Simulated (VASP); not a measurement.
# VSe₂: zone-centre modes as displacements

VSe₂ in the trigonal space group P3̄m1. Drawn is one of the zone-centre modes. The arrows give direction and relative size of each atom's displacement. Modes computed with LDA+U in VASP (12 × 12 × 6 k-points), at the computed lattice constants.

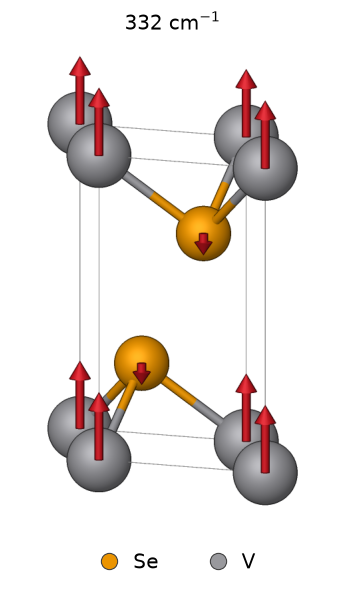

The mode at 332 cm⁻¹: V has 76 % of the kinetic energy.

The run is spin-polarised. Its layers are held together partly by dispersion forces, which LDA+U leaves out, so spacings and soft modes between them are uncertain. Below a transition temperature real VSe₂ is distorted by a charge-density wave; this is the undistorted cell.

The run (VASP, finite displacements, LDA+U, spin-polarised, VSe2, 3 atoms, k-mesh 12×12×6, cutoff 450 eV) took 31 min on 2 MPI ranks of Intel Xeon Platinum 8375C at 2.90GHz (Ice Lake), shared host.
